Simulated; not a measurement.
**Single-point calculation, with input and output: CH6Si**

The run: single-point calculation of CH6Si. Method and program: RKS B3LYP-D4/def2-TZVPP.

The geometry comes from this level: PBE0-D4/def2-TZVP.

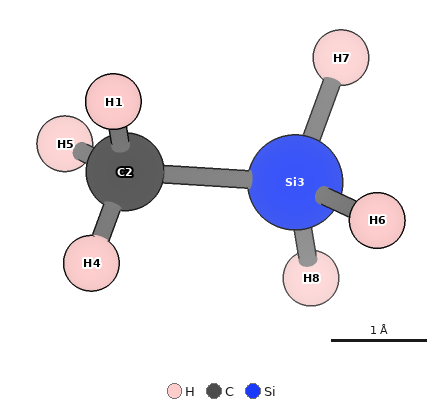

Figure 1. The structure as given in the input (ball-and-stick view, seen at a tilt; atoms are numbered from 1 in the order of the input).

Input file:
```yaml
crystal:
  periodic: [false, false, false]
  atoms:
    - {symbol: H, position_ang: [1.198894, -0.888588, -0.286776]}
    - {symbol: C, position_ang: [0.240768, -1.411237, -0.328570]}
    - {symbol: Si, position_ang: [-0.878792, -0.644336, -1.616193]}
    - {symbol: H, position_ang: [0.436316, -2.460575, -0.560015]}
    - {symbol: H, position_ang: [-0.216453, -1.361625, 0.662087]}
    - {symbol: H, position_ang: [-0.253525, -0.712480, -2.964878]}
    - {symbol: H, position_ang: [-1.144341, 0.785027, -1.298441]}
    - {symbol: H, position_ang: [-2.183215, -1.358443, -1.671772]}
basis:
  gaussian: {orbitals: def2-TZVPP}
hamiltonian: {xc: {name: B3LYP}, dispersion: d4}
```

Run as:
```bash
dft run in.yaml --threads 4 --pin off --events-out ev --progress --plain --max-ram 66560MiB --backend cpu
```

What the program printed:
```
Functional definition: B3LYP
  name "B3LYP"
  cite "Stephens, Devlin, Chabalowski & Frisch, J. Phys. Chem. 98, 11623 (1994) doi:10.1021/j100096a001"
  cite "Becke, Phys. Rev. A 38, 3098 (1988) doi:10.1103/PhysRevA.38.3098"
  cite "Lee, Yang & Parr, Phys. Rev. B 37, 785 (1988) doi:10.1103/PhysRevB.37.785"
  cite "Vosko, Wilk & Nusair, Can. J. Phys. 58, 1200 (1980) doi:10.1139/p80-159"
  parameter a0 = 0.2
  parameter ax = 0.72
  parameter ac = 0.81
  exchange = (1 - a0 - ax)*slater_x + ax*b88_x + a0*exact_x
  correlation = (1 - ac)*vwn_rpa_c + ac*lyp_c
825 factors; their error is unknown
mean field evaluation 1: about -9008.0762 eV, gradient 5.2e1 eV
mean field evaluation 2: about -9004.3575 eV, gradient 5.9e1 eV
mean field evaluation 4: about -9014.0952 eV, gradient 9.2e-1 eV
mean field evaluation 8: about -9014.0994 eV, gradient 1.3e-2 eV
mean field -9014.09944801 eV, -331.2620447383 hartree, gradient 3.8e-5 eV, S^2 0.000000; 0 other end points of the search recorded, 0 dependent functions left out
reference -9014.09969277 eV, -331.2620537332 hartree; 13, 13 occupied and 144, 144 virtual orbitals, 825 factors
Total energy: -9014.26412215 eV, -331.2680964012 hartree
```

Summary:

```json
{"quantity": "outcome", "value": "converged"}
{"quantity": "total energy", "value": "−9014.2641 eV"}
{"quantity": "mean-field energy", "value": "−9014.0997 eV"}
{"quantity": "dispersion energy", "value": "−0.1644 eV"}
{"quantity": "SCF solution under orbital rotations", "value": "stable"}
{"quantity": "hardware", "value": "4 CPU threads, shared host"}
{"quantity": "wall time", "value": "0.76 s (CPU time 2.4 s)"}
{"quantity": "peak memory", "value": "0.75 GiB"}
```

Hardware: 4 threads of AMD EPYC 7R13. The machine was shared, and the program was a development build.
